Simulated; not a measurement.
# Electron–phonon scattering in TiC (Fm-3m), part 2 of 3

Aim: how strongly do electrons couple to phonons in TiC (Fm-3m), and what resistivity does that give?

DFT PBE, scalar-relativistic, plane waves, PAW; PAW set soft_1.

So far. Step 2 (Relaxing cell and atoms): The largest force is now zero by symmetry and the largest stress component 0.017 GPa, small enough for phonons. The relaxed cell has a = 4.333 Å (conventional setting).

### Step 3. Resistivity: q 3×3×3, k 9×9×9, scattering 12×12×12

Phonons, couplings and the Boltzmann equation in one run.

File input.yaml:

```yaml
crystal:
  lattice:
    - [0.0, 2.1662575957, 2.1662575957]
    - [2.1662575957, 0.0, 2.1662575957]
    - [2.1662575957, 2.1662575957, 0.0]
  atoms:
    - { symbol: Ti, position: [0.0, 0.0, 0.0] }
    - { symbol: C, position: [0.5, 0.5, 0.5] }
kpoints:
  mp_grid: { grid: [9, 9, 9] }
hamiltonian:
  xc: pbe
  pseudopotentials: { kind: paw, paw: { folder: soft_1 } }
scf:
  occupations: { method: methfessel_paxton, width: 0.2 }
output:
  eigenvalues: true
phonons:
  method: dfpt
  qmesh: [3, 3, 3]
  temperatures: { t_max: 1000, t_step: 50 }
  qpath:
    path:
      - [[0.0, 0.0, 0.0], [0.5, 0.0, 0.5], [0.625, 0.25, 0.625]]
      - [[0.375, 0.375, 0.75], [0.0, 0.0, 0.0], [0.5, 0.5, 0.5], [0.5, 0.25, 0.75], [0.5, 0.0, 0.5]]
    npoints: 6
  electrical_resistivity:
    mesh: [12, 12, 12]
    temperatures: [20.0, 50.0, 80.0, 100.0, 150.0, 200.0, 273.0, 300.0, 400.0, 500.0, 600.0, 800.0]
  superconductivity: { mesh: [12, 12, 12] }
```

Run with:

```bash
dft run input.yaml --threads 16 --pin off --max-ram 92160MiB --backend cuda --events-out ev --progress --plain --runs-dir out --max-vram 78GiB
```

Numbers of over 12 decimals in the logs are rounded to 6 here.

Output:

```text
[...]
Crystal: 2 atoms, lattice volume = 20.331 Å³
Basis set: ecut = 420 eV, 411 PW (Γ), exchange–correlation on 48×48×48 points (8 copies of the dense FFT grid, shifted against one another)
Bands: 12, of which v1, the nominal top of the filled ones, is band 8 counted from 1 (7 counted from 0)
Symmetry: 48 space group operations
k-points: 35 of 729
[...]
SCF iter   1: F=—  HF=-2753.334268 eV  |F-HF|=—  |Δ(HF+E_count)|=         —  Δρ=1.42e-1  dr2=5.44e0  ethr=3.10e-3  ⟨swp⟩=4.9  Hψ=1971  notcnv=0
[...]
SCF iter   2: F=—  HF=-2752.393301 eV  |F-HF|=—  |Δ(HF+E_count)|=   9.41e-1  S|Δr|=    0.00e0  Δρ=5.08e-2  dr2=6.82e-1  ethr=3.10e-3  ⟨swp⟩=2.5  Hψ=960  notcnv=0
[...]
SCF iter   9: F=-2752.272845 eV  HF=-2752.272845 eV  |F-HF|=4.55e-12  |Δ(HF+E_count)|=  1.04e-10  S|Δr|=    0.00e0  Δρ=1.49e-7  dr2=4.71e-12  ethr=1.00e-12  ⟨swp⟩=5.3  Hψ=1533  notcnv=0
SCF 1 converged in 9 iterations: F = -2752.272845 eV  dr2 = 4.71e-12
[...]
SCF iter   2: F=-2752.272845 eV  HF=-2752.272845 eV  |F-HF|=4.55e-13  |Δ(HF+E_count)|=  1.32e-10  S|Δr|=    0.00e0  Δρ=5.98e-8  dr2=7.33e-13  ethr=1.00e-12  ⟨swp⟩=2.6  Hψ=1079  notcnv=0
SCF 2 converged in 2 iterations: F = -2752.272845 eV  dr2 = 7.33e-13
phonons: the bands overlap, so this run is a metal and interpolates without the dipole-dipole term. If the crystal is really an insulator or semiconductor, its LO-TO splitting is missing
[...]
NSCF: frozen V_eff on 35 k-points, pencils in batches of 32, up to order 48
[...]
NSCF: frozen V_eff on 35 k-points
[...]
DFPT response loops at q = (0, 0, 0) (fractional): preconditioner auto → Kerker (q_TF=auto, 2.622 Å⁻¹) (partly filled bands, converged f_vac=0.000); β = 1.00, the filter's whole step (`scf.mixing.beta` (0.50) is not read by the response loops under this deck's `scf.mixing.preconditioner`; to damp them name `kerker` or `kerker_dos`, under which they read `scf.mixing.beta`, and type it under 1.00, their step now; both keys bind the ground state too); Anderson in place of MSR1; while a model of the screening serves, it and β = 1 on shorter waves in the place of filter and β
[...]
SCF 3 converged in 9 iterations: F = -2752.272845 eV  dr2 = 4.96e-12
[...]
SCF converged after 9 iterations
[...]
the resistivity is that of a variational response, whose dependence on the energy is improved iteratively
  at the Fermi level of each mesh (of a tensor a third of its trace):
           mesh   spin    states/(eV spin)  plasma energy (eV)         λ      λ_tr    ħω_log (meV)
       12×12×12                     0.1197              3.2180    0.1735    0.1815          49.061
          6×6×6                     3.4852              2.8428    0.4287    5.3476          49.436
          3×3×3                     0.6216              1.8534    0.4293    0.6949          50.189
  resistivity on the deck's mesh, µΩ·cm:
     T (K)       trace/3  mesh converged            xx            yy            zz    lowest order   relaxation time
     20.00     8.6670e-4              no     8.6670e-4     8.6670e-4     8.6670e-4       1.7354e-3         1.1869e-3
     50.00     6.6610e-2              no     6.6610e-2     6.6610e-2     6.6610e-2       1.2768e-1         7.7627e-2
     80.00     4.2837e-1              no     4.2837e-1     4.2837e-1     4.2837e-1       7.1282e-1         4.4053e-1
    100.00     9.3214e-1              no     9.3214e-1     9.3214e-1     9.3214e-1        1.4165e0         9.3066e-1
    150.00      3.1454e0              no      3.1454e0      3.1454e0      3.1454e0        4.2235e0          3.0840e0
    200.00      6.5817e0              no      6.5817e0      6.5817e0      6.5817e0        8.1259e0          6.4348e0
    273.00      1.2855e1              no      1.2855e1      1.2855e1      1.2855e1        1.4612e1          1.2522e1
    300.00      1.5299e1              no      1.5299e1      1.5299e1      1.5299e1        1.7066e1          1.4884e1
    400.00      2.4310e1              no      2.4310e1      2.4310e1      2.4310e1        2.6018e1          2.3566e1
    500.00      3.2919e1              no      3.2919e1      3.2919e1      3.2919e1        3.4617e1          3.1844e1
    600.00      4.1305e1              no      4.1305e1      4.1305e1      4.1305e1        4.2892e1          3.9909e1
    800.00      5.6818e1              no      5.6818e1      5.6818e1      5.6818e1        5.8664e1          5.4796e1
  mean free path at 20 K (of a tensor a third of its trace): 441797 nm by what each carries, 338609 by the Fermi surface alone
[...]
Hall coefficient in a weak field at 100 K (a third of the trace): 5.085e-10 m³/C (as a tensor it moves by 43.3 % between the two finest meshes); by each state's relaxation time: 2.782e-10 m³/C; by a constant relaxation time: -9.130e-11 m³/C
[...]
the resistivity times a path that all electrons share, by the Fermi surface of the deck's mesh alone (a third of the trace): 2.935e-15 Ω·m²
  not converged in the mesh (λ; λ_tr; the resistivity at 20 K by 91.33 %; the resistivity at 50 K by 18.23 %; the resistivity at 80 K by 9.32 %; the resistivity at 100 K by 15.59 %; the resistivity at 150 K by 27.00 %; the resistivity at 200 K by 36.04 %; the resistivity at 273 K by 43.65 %; the resistivity at 300 K by 44.37 %; the resistivity at 400 K by 44.49 %; the resistivity at 500 K by 43.08 %; the resistivity  [...]
  vibrations of 27 cells: unjudged by the run; compare a larger repeat
  the changes of the potential over all sites missed a rigid shift's by 0.00 % (the site terms' by 0.00 %)
  at the force constants' own smearing the fine mesh and the k-points of their solves give squared frequencies that differ by 5.1 % of the larger at the most, at (0, 0, 0)
--- Superconductivity: potentials and phonons of a 3×3×3 supercell ---
           mesh         λ    ħω_log (meV)  μ* declared at (meV)
       12×12×12    0.1735          49.061               56.768
          6×6×6    0.4287          49.436               55.951
          3×3×3    0.4293          50.189               54.736
  λ by the species' shares of the modes' patterns: Ti 0.0732, C 0.1003
  with the Fermi level up to 88.5 meV (the hardest mode) off, states and modes as they are: density of states 0.1187 to 0.5381 /eV of one spin and cell, λ 0.1686 to 0.3188
  transition temperature on the deck's mesh (K), isotropic and anisotropic, restricted to the Fermi surface (FSR) and over the full bandwidth (FBW), and the last with the density of states resolved in a narrower window:
        μ*   McMillan   Allen–Dynes      iso. FSR      iso. FBW    aniso. FSR    aniso. FBW  narrow window
      0.08      0.000         0.000    none_found    none_found    none_found    none_found     none_found
      0.10      0.000         0.000    none_found    none_found    none_found    none_found     none_found
      0.12      0.000         0.000    none_found    none_found    none_found    none_found     none_found
      0.13      0.000         0.000    none_found    none_found    none_found    none_found     none_found
      0.14      0.000         0.000    none_found    none_found    none_found    none_found     none_found
      0.16          -             -    none_found    none_found    none_found    none_found     none_found
      0.20          -             -    none_found    none_found    none_found    none_found     none_found
  none_found: no transition down to 0.1 K
  isotope coefficients −∂ln Tc/∂ln M under μ* = 0.13, the force constants as they are, of the isotropic transitions restricted to the Fermi surface and over the full bandwidth: Ti - and -, C - and -
  not converged in the mesh (λ, the transition temperature): between neighbouring meshes, the two finest first, λ moves by 147.12 % and 0.14 % and the anisotropic transition temperature over the full bandwidth at μ* = 0.13 by (not known) and 77.27 %; converged means that the two finest part by at most 2.00 % and 5.00 %
  vibrations of 27 cells: unjudged by the run; compare a larger repeat
[...]
```

Elapsed: 12 s, on 1 × NVIDIA GB200 with 16 threads of Arm Neoverse V2, shared host; peak memory 1.6 GiB.

Reading the cycles: dr2 is the Hartree energy of the density residual (eV), the measure of convergence; HF is the Harris–Foulkes estimate of the energy, which meets the free energy F at convergence.

Numbers from this step:

* zero-point energy: 0.1631 eV/cell
* share of imaginary modes in the plain interpolation between solved wavevectors: 0
* highest frequency, solved or plainly interpolated: 746.6 cm⁻¹
* Debye temperature (second moment): 868 K
* resistivity at 300 K: 15.3 μΩ cm
* coupling constant λ: 0.1735
* density of states at the Fermi level: 0.1197 states/eV a spin and cell
* log mean phonon energy ħω_log: 49.06 meV
* transport coupling constant λ_tr: 0.1815, 0.1815, 0.1815 (xx, yy, zz)
* Drude plasma energy: 3.218, 3.218, 3.218 eV (xx, yy, zz)
* resistivity times mean free path: 29.35, 29.35, 29.35 × 10⁻¹⁶ Ω m² (xx, yy, zz)
* second-moment phonon energy ħω₂: 56.77 meV
* coupling λ by branch: 0.0299, 0.0237, 0.0169, 0.0413, 0.035, 0.0267 (branches by rank of frequency)

Some points of the scattering mesh along the symmetry lines, up to three branches each (those of largest λ), at most 39 rows; the frequencies are those of the scattering step, which can differ from the solved and plainly interpolated ones; single rows converge slowly. Mode couplings:

| q1 | q2 | q3 | branch | ħω (meV) | λ_q | half width (meV) |
| --- | --- | --- | --- | --- | --- | --- |
| 0.1667 | 0 | 0.1667 | 4 | 62.79 | 0.119 | 0.176 |
| 0.1667 | 0 | 0.1667 | 5 | 62.79 | 0.119 | 0.176 |
| 0.1667 | 0 | 0.1667 | 6 | 77.13 | 0.0767 | 0.172 |
| 0.4167 | 0 | 0.4167 | 1 | 34.32 | 0.171 | 0.0758 |
| 0.4167 | 0 | 0.4167 | 4 | 63.81 | 0.245 | 0.375 |
| 0.4167 | 0 | 0.4167 | 5 | 63.81 | 0.245 | 0.375 |
| 0.5833 | 0.1667 | 0.5833 | 1 | 35.2 | 0.132 | 0.0613 |
| 0.5833 | 0.1667 | 0.5833 | 4 | 65.77 | 0.119 | 0.193 |
| 0.5833 | 0.1667 | 0.5833 | 5 | 72.87 | 0.0735 | 0.147 |
| 0.25 | 0.25 | 0.25 | 3 | 37.76 | 0.0051 | 0.00273 |
| 0.25 | 0.25 | 0.25 | 4 | 66.12 | 0.00293 | 0.00482 |
| 0.25 | 0.25 | 0.25 | 6 | 81.05 | 0.0139 | 0.0343 |
| 0.4167 | 0.4167 | 0.4167 | 1 | 30.63 | 6.45e-7 | 2.28e-7 |
| 0.4167 | 0.4167 | 0.4167 | 2 | 30.63 | 6.45e-7 | 2.28e-7 |
| 0.4167 | 0.4167 | 0.4167 | 4 | 69.66 | 5.09e-7 | 9.29e-7 |
| 0.5 | 0.4167 | 0.5833 | 1 | 32.88 | 3.11e-5 | 1.26e-5 |
| 0.5 | 0.4167 | 0.5833 | 2 | 34.17 | 7.15e-5 | 3.14e-5 |
| 0.5 | 0.4167 | 0.5833 | 5 | 70.97 | 6.60e-5 | 1.25e-4 |
| 0.5 | 0.1667 | 0.6667 | 1 | 37.94 | 0.0254 | 0.0137 |
| 0.5 | 0.1667 | 0.6667 | 2 | 41.18 | 0.0399 | 0.0254 |
| 0.5 | 0.1667 | 0.6667 | 4 | 68.42 | 0.0502 | 0.0883 |
| 0.5 | 0 | 0.5 | 1 | 35.34 | 0.192 | 0.0902 |
| 0.5 | 0 | 0.5 | 4 | 64.16 | 0.242 | 0.374 |
| 0.5 | 0 | 0.5 | 5 | 64.16 | 0.242 | 0.374 |

By its own test the run is not converged in the mesh. λ = 0.173 and 15.3 μΩ cm at 300 K. The run's own test puts 44 % between its two finest meshes on the component of the resistivity at 300 K that moves most, so it is not converged. By the run's own test λ moves by 147 % between its two finest scattering meshes.

### Step 4. Resistivity: q 4×4×4, k 12×12×12, scattering 16×16×16

The next rung changes the q mesh, which sets the reach of the force constants and couplings; the k mesh of the density and its response; the scattering mesh, which samples the Fermi surface.

input.yaml, the sections that differ from step 3:

```yaml
kpoints:
  mp_grid: { grid: [12, 12, 12] }
phonons:
  method: dfpt
  qmesh: [4, 4, 4]
  temperatures: { t_max: 1000, t_step: 50 }
  qpath:
    path:
      - [[0.0, 0.0, 0.0], [0.5, 0.0, 0.5], [0.625, 0.25, 0.625]]
      - [[0.375, 0.375, 0.75], [0.0, 0.0, 0.0], [0.5, 0.5, 0.5], [0.5, 0.25, 0.75], [0.5, 0.0, 0.5]]
    npoints: 6
  electrical_resistivity:
    mesh: [16, 16, 16]
    temperatures: [20.0, 50.0, 80.0, 100.0, 150.0, 200.0, 273.0, 300.0, 400.0, 500.0, 600.0, 800.0]
  superconductivity: { mesh: [16, 16, 16] }
# crystal, hamiltonian, scf, output: as in step 3
```

Output:

```text
[...]
Crystal: 2 atoms, lattice volume = 20.331 Å³
Basis set: ecut = 420 eV, 411 PW (Γ), exchange–correlation on 48×48×48 points (8 copies of the dense FFT grid, shifted against one another)
Bands: 12, of which v1, the nominal top of the filled ones, is band 8 counted from 1 (7 counted from 0)
Symmetry: 48 space group operations
k-points: 72 of 1728
[...]
0.13      0.000         0.000    none_found    none_found    none_found    none_found     none_found
      0.14      0.000         0.000    none_found    none_found    none_found    none_found     none_found
      0.16      0.000         0.000    none_found    none_found    none_found    none_found     none_found
      0.20          -             -    none_found    none_found    none_found    none_found     none_found
  none_found: no transition down to 0.1 K
[...]
vibrations of 64 cells: unjudged by the run; compare a larger repeat
[...]
[key lines of the parts left out:]
SCF converged after 8 iterations
```

Elapsed: 19 s, on 1 × NVIDIA GB200 with 16 threads; peak memory 2.4 GiB.

This step gave:

| Quantity | Value |
| --- | --- |
| zero-point energy | 0.1636 eV/cell |
| highest frequency, solved or plainly interpolated | 717.4 cm⁻¹ |
| Debye temperature (second moment) | 870 K |
| resistivity at 300 K | 14.26 μΩ cm |
| coupling constant λ | 0.2074 |
| density of states at the Fermi level | 0.1454 states/eV a spin and cell |
| log mean phonon energy ħω_log | 48.79 meV |
| transport coupling constant λ_tr | 0.2202, 0.2202, 0.2202 (xx, yy, zz) |
| Drude plasma energy | 3.536, 3.536, 3.536 eV (xx, yy, zz) |
| resistivity times mean free path | 24.17, 24.17, 24.17 × 10⁻¹⁶ Ω m² (xx, yy, zz) |
| second-moment phonon energy ħω₂ | 56.63 meV |
| coupling λ by branch | 0.0367, 0.0268, 0.0204, 0.0496, 0.0395, 0.0345 (branches by rank of frequency) |

The Eliashberg function α²F has structure finer than the step of the table below, so its rows give means over 5 meV, whole bins alone (the curve runs from 0.347 to 88.6 meV). Peaks (meV: height): α²F 35.1: 0.244, 62.9: 0.68; α²F tr 35.1: 0.217, 62.9: 0.740.

Table of Eliashberg function α²F by phonon energy; means over each step:

| phonon energy (meV) | α²F | α²F tr |
| --- | --- | --- |
| 5 | 3.3e-4 | 1.2e-4 |
| 10 | 0.00260 | 0.00196 |
| 15 | 0.00761 | 0.00811 |
| 20 | 0.0121 | 0.0142 |
| 25 | 0.0160 | 0.0194 |
| 30 | 0.0372 | 0.0446 |
| 35 | 0.109 | 0.105 |
| 40 | 0.0397 | 0.0349 |
| 45 | 0.0377 | 0.0312 |
| 50 | 0.00673 | 0.00592 |
| 55 | 0 | 0 |
| 60 | 0.0333 | 0.0334 |
| 65 | 0.441 | 0.471 |
| 70 | 0.168 | 0.190 |
| 75 | 0.107 | 0.127 |
| 80 | 0.0780 | 0.0929 |
| 85 | 0.0140 | 0.0147 |

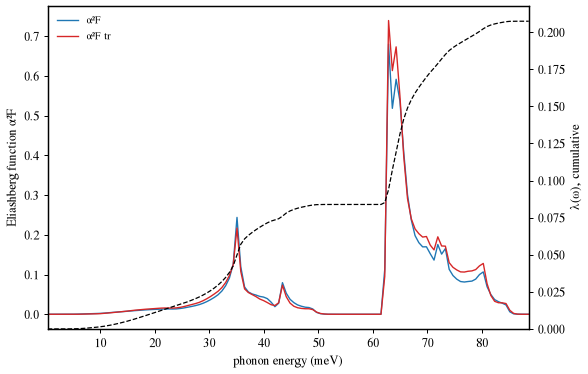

Eliashberg function α²F, plotted against phonon energy. The dashed line is the running λ.

By its own test the run is not converged in the mesh. λ = 0.207 and 14.3 μΩ cm at 300 K, against 0.173 and 15.3 in the run with q 3×3×3, k 9×9×9, scattering 12×12×12 (+19.5 % and -6.8 %). The run's own test puts 19 % between its two finest meshes on the component of the resistivity at 300 K that moves most, more than that change. By the run's own test λ moves by 66 % between its two finest scattering meshes.

### Step 5. Resistivity: q 4×4×4, k 16×16×16, scattering 20×20×20

The next rung changes the k mesh of the density and its response; the scattering mesh, which samples the Fermi surface.

Edit input.yaml of step 4 so:

```diff
@@ -9,3 +9,3 @@
 kpoints:
-  mp_grid: { grid: [12, 12, 12] }
+  mp_grid: { grid: [16, 16, 16] }
 hamiltonian:
@@ -27,4 +27,4 @@
   electrical_resistivity:
-    mesh: [16, 16, 16]
+    mesh: [20, 20, 20]
     temperatures: [20.0, 50.0, 80.0, 100.0, 150.0, 200.0, 273.0, 300.0, 400.0, 500.0, 600.0, 800.0]
-  superconductivity: { mesh: [16, 16, 16] }
+  superconductivity: { mesh: [20, 20, 20] }
```

Output:

```text
[...]
Crystal: 2 atoms, lattice volume = 20.331 Å³
Basis set: ecut = 420 eV, 411 PW (Γ), exchange–correlation on 48×48×48 points (8 copies of the dense FFT grid, shifted against one another)
Bands: 12, of which v1, the nominal top of the filled ones, is band 8 counted from 1 (7 counted from 0)
Symmetry: 48 space group operations
k-points: 145 of 4096
[...]
0.20          -             -    none_found    none_found    none_found    none_found     none_found
  none_found: no transition down to 0.1 K
[...]
not converged in the mesh (λ): between neighbouring meshes, the two finest first, λ moves by 16.26 % and 122.38 % and the anisotropic transition temperature over the full bandwidth at μ* = 0.13 by nothing (neither mesh has one) and (not known); converged means that the two finest part by at most 2.00 % and 5.00 %
  vibrations of 64 cells: unjudged by the run; compare a larger repeat
[...]
[key lines of the parts left out:]
SCF converged after 9 iterations
```

The job ended after 25 s (1 × NVIDIA GB200 with 16 threads; peak memory 2.4 GiB).

This step gave:

- highest frequency, solved or plainly interpolated: 717.3 cm⁻¹
- resistivity at 300 K: 13.83 μΩ cm
- coupling constant λ: 0.1989
- density of states at the Fermi level: 0.1396 states/eV a spin and cell
- log mean phonon energy ħω_log: 48.42 meV
- transport coupling constant λ_tr: 0.2127, 0.2127, 0.2127 (xx, yy, zz)
- Drude plasma energy: 3.517, 3.517, 3.517 eV (xx, yy, zz)
- resistivity times mean free path: 24.75, 24.75, 24.75 × 10⁻¹⁶ Ω m² (xx, yy, zz)
- second-moment phonon energy ħω₂: 56.40 meV
- coupling λ by branch: 0.0352, 0.0268, 0.0193, 0.0463, 0.0408, 0.0305 (branches by rank of frequency)

By its own test the run is not converged in the mesh. λ = 0.199 and 13.8 μΩ cm at 300 K, against 0.207 and 14.3 in the run with q 4×4×4, k 12×12×12, scattering 16×16×16 (-4.1 % and -3.0 %). The run's own test puts 9 % between its two finest meshes on the component of the resistivity at 300 K that moves most, more than that change. By the run's own test λ moves by 16 % between its two finest scattering meshes.

(Continued in part 3 of 3.)

[Logs are printed without paths, hosts, clocks, repeated set-up lines and the standing remarks that a program may print on its own settings, such as how far it seeks lower states.]

[Hosts, paths, dates, database ids (printed as entryN), source tags and the programs' standing remarks are cut or masked in the printed files.]
